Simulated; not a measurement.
# NaGe (doublet): one geometry, many settings

Aim: run NaGe (doublet) at one geometry under a spread of methods and options, and see what each costs and gives.

Computed with an electronic-structure code, Gaussian basis. Level: the settings change from run to run.

38 further runs of the same task are left out: 12 for a known fault of the program, 9 that didn't finish, 17 set aside as unsound or not needed.

### 1 The system

The geometry is a PBE0/def2-TZVP stationary point (not a proven minimum). No spin-orbit coupling is included. The filled d shell of Ge may be among the frozen orbitals whatever the setting's name suggests; the logs give the count.

2 atoms, charge 0, spin multiplicity 2.

Atoms are counted from 1 here; the program's logs count them from 0.

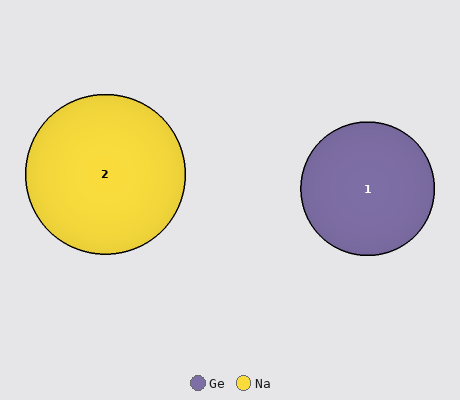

The geometry (germanium purple, sodium yellow); atoms are numbered from 1 in the order of the file.

### 2 BCCD(T) on ROHF/STO-3G

File in.yaml:

```yaml
crystal:
  periodic: [false, false, false]
  atoms:
    - {symbol: Ge, position_ang: [0.000000, 0.000000, 0.000000]}
    - {symbol: Na, position_ang: [0.000000, 0.000000, 2.818200]}
basis:
  gaussian: {orbitals: STO-3G}
magnetization: {spin_polarized: false, initial_magnetization: 1}
hamiltonian: {pseudopotentials: {relativity: none}}
correlation: {method: bccd_t, electrons: outside_noble_gas}
```

The run is started by

```console
$ dft run in.yaml --threads 1 --pin off --events-out ev --progress --plain --max-ram 2393MiB
```

The log of the run, shortened:

```text
Functional definition: HF
  name "HF"
  cite "Fock, Z. Phys. 61, 126 (1930) doi:10.1007/BF01340294"
  parent pbe
[...]
253 factors; integrals over basis functions are off by at most 2.0e-4 eV
[...]
mean field -60175.78880983 eV, -2211.4194501467 hartree, gradient 2.5e-6 eV, S^2 0.750000; 6 other end points of the search recorded, 0 dependent functions left out
[...]
determinant -60175.78880983 eV, -2211.4194501467 hartree, with singles and doubles -60176.42021946 eV, -2211.4426540226 hartree
determinant -60174.40815716 eV, -2211.3687120968 hartree, with singles and doubles -60175.16107086 eV, -2211.3963811649 hartree
determinant -60172.96291204 eV, -2211.3156003182 hartree, with singles and doubles -60173.33905649 eV, -2211.3294233718 hartree
unrestricted determinant -60176.16796377 eV, -2211.4333837968 hartree, S^2 1.5098
19 core orbitals not correlated, not the lowest: weight in the atoms' cores, before any rotation towards them, 0.996 or more for the frozen orbitals, at most 0.004 for the correlated occupied ones
reference -60175.78880983 eV, -2211.4194501467 hartree; 3, 2 occupied and 5, 6 virtual orbitals, 253 factors
second order -0.38089863 eV of doubles, -0.00599051 eV of singles
cycle   1  -0.62785737 eV  change   -2.0e-2 eV  update   1.9e-2
[...]
cycle  12  -0.63593168 eV  change    1.2e-7 eV  update   4.4e-6
perturbative correction -0.00329393 eV, -0.0001210495 hartree
Total energy: -60176.42803544 eV, -2211.4429412544 hartree
```

Run time: 1.6 s. Hardware: 1 thread of Intel Xeon Platinum 8488C, shared host.

From the report: correlation -0.6392 eV; largest double amplitude 0.11.

### 3 NEVPT4(SD)(1,8)/def2-mTZVP

File in.yaml:

```yaml
crystal:
  periodic: [false, false, false]
  atoms:
    - {symbol: Ge, position_ang: [0.000000, 0.000000, 0.000000]}
    - {symbol: Na, position_ang: [0.000000, 0.000000, 2.818200]}
basis:
  gaussian: {orbitals: def2-mTZVP}
magnetization: {spin_polarized: false, initial_magnetization: 1}
correlation: {method: fic_nevpt4_sd, electrons: outside_noble_gas, active_space: {window: {electrons: 1, orbitals: 8}, states: [{multiplicity: 2, weights: [1, 0.5]}]}}
accuracy: high
```

Same command.

The log of the run, shortened:

```text
Functional definition: HF
  name "HF"
  cite "Fock, Z. Phys. 61, 126 (1930) doi:10.1007/BF01340294"
  parent pbe
[...]
781 factors; integrals over basis functions are off by at most 4.8e-9 eV
[...]
mean field -60876.26670871 eV, -2237.1615381294 hartree, gradient 3.0e-8 eV, S^2 0.750000; 9 other end points of the search recorded, 0 dependent functions left out
reference -60876.26670871 eV, -2237.1615381294 hartree; 22, 21 occupied and 28, 29 virtual orbitals, 781 factors
state -60876.26584685 eV, -2237.1615064569 hartree
state -60876.26327351 eV, -2237.1614118882 hartree
state -60876.26584685 eV, -2237.1615064569 hartree; corrected -60878.43849697 eV, -2237.2413498760 hartree
state -60876.26327351 eV, -2237.1614118882 hartree; corrected -60878.43673425 eV, -2237.2412850972 hartree
WARN: 6 active orbitals are nearly empty or full. The corrections depend on them more than the energy does, and are more stable in an active space without them
Total energy: -60878.43790940 eV, -2237.2413282831 hartree
```

Wall time 9 s (1 thread of Intel Xeon Platinum 8488C, shared host).

From the report: 2 determinants; active occupations (of the averaged states) 0.67, 0.33, 0.00, 0.00, 0.00, 0.00, 0.00, 0.00. The report marks this result as in doubt.

### 4 MP2 on ROHF/aug-cc-pVDZ

File in.yaml:

```yaml
crystal:
  periodic: [false, false, false]
  atoms:
    - {symbol: Ge, position_ang: [0.000000, 0.000000, 0.000000]}
    - {symbol: Na, position_ang: [0.000000, 0.000000, 2.818200]}
basis:
  gaussian: {orbitals: aug-cc-pVDZ}
magnetization: {spin_polarized: false, initial_magnetization: 1}
correlation: {method: mp2, electrons: outside_noble_gas}
output: {forces: true}
```

Same command.

The log of the run, shortened:

```text
Functional definition: HF
  name "HF"
  cite "Fock, Z. Phys. 61, 126 (1930) doi:10.1007/BF01340294"
  parent pbe
[...]
663 factors; integrals over basis functions are off by at most 5.3e-4 eV
[...]
mean field -60875.64862774 eV, -2237.1388240729 hartree, gradient 5.4e-6 eV, S^2 0.750000; 15 other end points of the search recorded, 0 dependent functions left out
[...]
unrestricted determinant -60876.22065835 eV, -2237.1598458099 hartree, S^2 1.6768
19 core orbitals not correlated: weight in the atoms' cores, before any rotation towards them, 1.000 or more for the frozen orbitals, at most 0.000 for the correlated occupied ones
reference -60875.64862774 eV, -2237.1388240729 hartree; 3, 2 occupied and 41, 42 virtual orbitals, 663 factors
second order -1.76483696 eV of doubles, -0.05163409 eV of singles
[...]
Total energy: -60877.46509880 eV, -2237.2055781529 hartree
Atom 0 at     0.000000     0.000000     0.000000 Å, force    -0.000000     0.000000    -0.441086 eV/Å
Atom 1 at     0.000000     0.000000     2.818200 Å, force     0.000000    -0.000000     0.441086 eV/Å
Dipole moment:     0.000000    -0.000000     1.225136 e Å
```

Run time: 8 s. Hardware: 1 thread of Intel Xeon Platinum 8488C, shared host.

### 5 MP2 on ROHF/STO-3G

in.yaml: that of step 4 with these lines changed.

```diff
@@ -6,5 +6,4 @@
 basis:
-  gaussian: {orbitals: aug-cc-pVDZ}
+  gaussian: {orbitals: STO-3G, fitting: {mean_field: def2-universal-jkfit}}
 magnetization: {spin_polarized: false, initial_magnetization: 1}
 correlation: {method: mp2, electrons: outside_noble_gas}
-output: {forces: true}
```

Same command.

The log of the run, shortened:

```text
Functional definition: HF
  name "HF"
  cite "Fock, Z. Phys. 61, 126 (1930) doi:10.1007/BF01340294"
  parent pbe
[...]
378 factors; integrals over basis functions are off by at most 1.6e-2 eV
[...]
mean field -60175.80199734 eV, -2211.4199347785 hartree, gradient 1.6e-6 eV, S^2 0.750000; 4 other end points of the search recorded, 0 dependent functions left out
unrestricted determinant -60176.18109008 eV, -2211.4338661798 hartree, S^2 1.5098
19 core orbitals not correlated, not the lowest: weight in the atoms' cores, before any rotation towards them, 0.996 or more for the frozen orbitals, at most 0.004 for the correlated occupied ones
reference -60175.80199734 eV, -2211.4199347785 hartree; 3, 2 occupied and 5, 6 virtual orbitals, 378 factors
second order -0.38086934 eV of doubles, -0.00599247 eV of singles
Total energy: -60176.18885914 eV, -2211.4341516878 hartree
```

Run time: 1.5 s. Hardware: 1 thread of Intel Xeon Platinum 8488C, shared host.

### 6 MP2 on ROHF/def2-mTZVP

File in.yaml:

```yaml
crystal:
  periodic: [false, false, false]
  atoms:
    - {symbol: Ge, position_ang: [0.000000, 0.000000, 0.000000]}
    - {symbol: Na, position_ang: [0.000000, 0.000000, 2.818200]}
basis:
  gaussian: {orbitals: def2-mTZVP, fitting: {mean_field: def2-universal-jkfit}}
magnetization: {spin_polarized: false, initial_magnetization: 1}
correlation: {method: mp2, electrons: valence}
```

Same command.

The log of the run, shortened:

```text
Functional definition: HF
  name "HF"
  cite "Fock, Z. Phys. 61, 126 (1930) doi:10.1007/BF01340294"
  parent pbe
[...]
378 factors; integrals over basis functions are off by at most 2.6e-3 eV
[...]
mean field -60876.26587072 eV, -2237.1615073338 hartree, gradient 1.6e-6 eV, S^2 0.750000; 9 other end points of the search recorded, 0 dependent functions left out
[...]
unrestricted determinant -60876.77168005 eV, -2237.1800954840 hartree, S^2 1.6402
10 core orbitals not correlated: weight in the atoms' cores, before any rotation towards them, 1.000 or more for the frozen orbitals, at most 0.000 for the correlated occupied ones
reference -60876.26587072 eV, -2237.1615073338 hartree; 12, 11 occupied and 28, 29 virtual orbitals, 378 factors
second order -6.93156966 eV of doubles, -0.04931385 eV of singles
Total energy: -60883.24675422 eV, -2237.4180500709 hartree
```

It took 7.5 s on 1 thread of Intel Xeon Platinum 8488C, shared host.

### 7 CCSD/aug-cc-pVDZ

File in.yaml:

```yaml
crystal:
  periodic: [false, false, false]
  atoms:
    - {symbol: Ge, position_ang: [0.000000, 0.000000, 0.000000]}
    - {symbol: Na, position_ang: [0.000000, 0.000000, 2.818200]}
basis:
  gaussian: {orbitals: aug-cc-pVDZ}
magnetization: {spin_polarized: false, initial_magnetization: 1}
hamiltonian: {xc: {name: B3LYP}}
correlation: {method: ccsd, electrons: outside_noble_gas}
```

Same command.

The log of the run, shortened:

```text
Functional definition: B3LYP
  name "B3LYP"
  cite "Stephens, Devlin, Chabalowski & Frisch, J. Phys. Chem. 98, 11623 (1994) doi:10.1021/j100096a001"
  cite "Becke, Phys. Rev. A 38, 3098 (1988) doi:10.1103/PhysRevA.38.3098"
  cite "Lee, Yang & Parr, Phys. Rev. B 37, 785 (1988) doi:10.1103/PhysRevB.37.785"
  cite "Vosko, Wilk & Nusair, Can. J. Phys. 58, 1200 (1980) doi:10.1139/p80-159"
[...]
663 factors; integrals over basis functions are off by at most 5.3e-4 eV
[...]
mean field -60933.45714768 eV, -2239.2632479967 hartree, gradient 2.4e-6 eV, S^2 0.750000; 5 other end points of the search recorded, 0 dependent functions left out
[...]
unrestricted determinant -60876.22065835 eV, -2237.1598458099 hartree, S^2 1.6768
19 core orbitals not correlated: weight in the atoms' cores, before any rotation towards them, 1.000 or more for the frozen orbitals, at most 0.000 for the correlated occupied ones
reference -60875.30871205 eV, -2237.1263324017 hartree; 3, 2 occupied and 41, 42 virtual orbitals, 663 factors
second order -1.84258034 eV of doubles, -0.14449065 eV of singles
cycle   1  -2.33205411 eV  change   -3.5e-1 eV  update   6.8e-2
[...]
cycle  16  -2.52019773 eV  change    4.1e-7 eV  update   4.0e-6
Total energy: -60877.82890978 eV, -2237.2189479600 hartree
```

Run time: 7.5 s. Hardware: 1 thread of Intel Xeon Platinum 8488C, shared host.

From the report: correlation -2.5202 eV; T1 0.037; largest double amplitude 0.07. The orbitals are Kohn-Sham ones, so correlation energy and T1 don't compare with those on Hartree-Fock orbitals.

### 8 BCCD/def2-SVP

File in.yaml:

```yaml
crystal:
  periodic: [false, false, false]
  atoms:
    - {symbol: Ge, position_ang: [0.000000, 0.000000, 0.000000]}
    - {symbol: Na, position_ang: [0.000000, 0.000000, 2.818200]}
basis:
  gaussian: {orbitals: def2-SVP}
magnetization: {spin_polarized: true, initial_magnetization: 1}
hamiltonian: {xc: {name: PBE}}
correlation: {method: bccd, electrons: outside_noble_gas}
scf: {lower_state_search: off}
```

Same command.

The log of the run, shortened:

```text
Functional definition: PBE
  name "PBE"
  cite "Perdew, Burke & Ernzerhof, Phys. Rev. Lett. 77, 3865 (1996) doi:10.1103/PhysRevLett.77.3865"
  parent pbe
[...]
448 factors; integrals over basis functions are off by at most 4.8e-4 eV
[...]
mean field -60912.21958688 eV, -2238.4827820323 hartree, gradient 2.7e-6 eV, S^2 1.423436; 0 other end points of the search recorded, 0 dependent functions left out
19 core orbitals not correlated: weight in the atoms' cores, before any rotation towards them, 0.999 or more for the frozen orbitals, at most 0.000 for the correlated occupied ones
reference -60867.54333140 eV, -2236.8409599263 hartree; 3, 2 occupied and 25, 26 virtual orbitals, 448 factors
second order -1.55606687 eV of doubles, -0.16260987 eV of singles
cycle   1  -2.02543756 eV  change   -3.1e-1 eV  update   5.9e-2
[...]
cycle  26  -2.23558950 eV  change   -1.5e-6 eV  update   1.3e-6
Total energy: -60869.77892091 eV, -2236.9231163252 hartree
Checks for a lower state left out: stability, starts, cluster_reference, orbital_swaps, neighbouring_geometries, increment
```

Wall time 1.8 s (1 thread of Intel Xeon Platinum 8488C, shared host).

From the report: ⟨S²⟩ of the determinant 1.423 (pure doublet: 0.75); correlation -2.2356 eV; largest double amplitude 0.15. The determinant is far from a pure spin state, so its energy mixes those of several spin states (harmless only where they are near-degenerate, as at dissociation).

### 9 HF/6-31G

File in.yaml:

```yaml
crystal:
  periodic: [false, false, false]
  atoms:
    - {symbol: Ge, position_ang: [0.000000, 0.000000, 0.000000]}
    - {symbol: Na, position_ang: [0.000000, 0.000000, 2.818200]}
basis:
  gaussian: {orbitals: 6-31G, point_charges: [{charge: -0.50, position_ang: [4.766, -0.556, -0.205]}]}
magnetization: {spin_polarized: true, initial_magnetization: 1}
hamiltonian: {xc: hf}
accuracy: high
output: {orbitals: {seedname: orbitals}}
```

The command is unchanged.

The log of the run, shortened:

```text
Functional definition: HF
  name "HF"
  cite "Fock, Z. Phys. 61, 126 (1930) doi:10.1007/BF01340294"
  parent pbe
[...]
639 factors; integrals over basis functions are off by at most 4.7e-9 eV
[...]
mean field -60867.39574658 eV, -2236.8355362841 hartree, gradient 3.5e-8 eV, S^2 1.548735; 7 other end points of the search recorded, 0 dependent functions left out
reference -60867.39574658 eV, -2236.8355362841 hartree; 22, 21 occupied and 20, 21 virtual orbitals, 639 factors
Total energy: -60867.39574658 eV, -2236.8355362841 hartree
```

Run time: 4.8 s. Hardware: 1 thread of Intel Xeon Platinum 8488C, shared host.

From the report: ⟨S²⟩ of the determinant 1.549 (pure doublet: 0.75). The determinant is far from a pure spin state, so its energy mixes those of several spin states (harmless only where they are near-degenerate, as at dissociation).

### 10 BCCD(T) on UHF/def2-SVP

File in.yaml:

```yaml
crystal:
  periodic: [false, false, false]
  atoms:
    - {symbol: Ge, position_ang: [0.000000, 0.000000, 0.000000]}
    - {symbol: Na, position_ang: [0.000000, 0.000000, 2.818200]}
basis:
  gaussian: {orbitals: def2-SVP}
magnetization: {spin_polarized: true, initial_magnetization: 1}
correlation: {method: bccd_t, electrons: valence}
scf: {omitted_lower_state_checks: [cluster_reference]}
```

Launched as before.

The log of the run, shortened:

```text
Functional definition: HF
  name "HF"
  cite "Fock, Z. Phys. 61, 126 (1930) doi:10.1007/BF01340294"
  parent pbe
[...]
448 factors; integrals over basis functions are off by at most 4.8e-4 eV
[...]
mean field -60868.17779335 eV, -2236.8642759728 hartree, gradient 9.2e-6 eV, S^2 1.676723; 18 other end points of the search recorded, 0 dependent functions left out
10 core orbitals not correlated: weight in the atoms' cores, before any rotation towards them, 1.000 or more for the frozen orbitals, at most 0.000 for the correlated occupied ones
reference -60868.17779335 eV, -2236.8642759728 hartree; 12, 11 occupied and 25, 26 virtual orbitals, 448 factors
second order -4.95104871 eV of doubles, -0.00000000 eV of singles
cycle   1  -4.84596404 eV  change    1.1e-1 eV  update   7.5e-2
[...]
cycle  23  -5.21124932 eV  change   -3.6e-6 eV  update   2.5e-5
perturbative correction -0.26788354 eV, -0.0098445385 hartree
WARN: the results are in doubt because among natural orbitals full CI differs from the method by +0.344 eV
Total energy: -60873.65692621 eV, -2237.0656303915 hartree
In doubt: among natural orbitals full CI differs from the method by +0.344 eV
Checks for a lower state left out: cluster_reference
```

Wall time 9 s (1 thread of Intel Xeon Platinum 8488C, shared host).

From the report: ⟨S²⟩ of the determinant 1.677 (pure doublet: 0.75); correlation -5.4791 eV; largest double amplitude 0.14. The determinant is far from a pure spin state, so its energy mixes those of several spin states (harmless only where they are near-degenerate, as at dissociation). Mind the lines of doubt at the end of the log.

### 11 All runs side by side

Where basis and cores are those of an earlier FCI/aug-cc-pVDZ run (-60878.1644 eV), and the state is the same kind, the miss against it is given. † marks a result that the program doubts.

| level | correlated | functions | energy (eV) | from FCI (meV) | time |
| --- | --- | --- | --- | --- | --- |
| BCCD(T) on ROHF/STO-3G | outside noble gas | 27 | -60176.4280 |  | 1.6 s |
| NEVPT4(SD)(1,8)/def2-mTZVP (mean of several states) † | outside noble gas | 50 | -60878.4379 |  | 9 s |
| MP2 on ROHF/aug-cc-pVDZ | outside noble gas | 63 | -60877.4651 | 699.3 | 8 s |
| MP2 on ROHF/STO-3G | outside noble gas | 27 | -60176.1889 |  | 1.5 s |
| MP2 on ROHF/def2-mTZVP | valence | 50 | -60883.2468 |  | 7.5 s |
| CCSD/aug-cc-pVDZ (on B3LYP orbitals) | outside noble gas | 63 | -60877.8289 | 335.5 | 7.5 s |
| BCCD/def2-SVP (on PBE orbitals) | outside noble gas | 47 | -60869.7789 |  | 1.8 s |
| HF/6-31G (beside a point charge) |  | 42 | -60867.3957 |  | 4.8 s |
| BCCD(T) on UHF/def2-SVP † | valence | 47 | -60873.6569 |  | 9 s |

### 12 Results

| quantity | value |
| --- | --- |
| runs | 9 |
| quickest | MP2 on ROHF/STO-3G, 1.5 s |
| slowest | NEVPT4(SD)(1,8)/def2-mTZVP (mean of several states) †, 9 s |

**Reading.** Total energies in different bases, with other cores or another treatment of relativity can't be set against each other. NEVPT4(SD)(1,8)/def2-mTZVP (mean of several states) † took 6 times as long as MP2 on ROHF/STO-3G; the jobs differ in more than the method. Among the correlated runs with a miss given, it spans +335 to +699 meV. Cores frozen from Kohn-Sham orbitals shift the total energy.
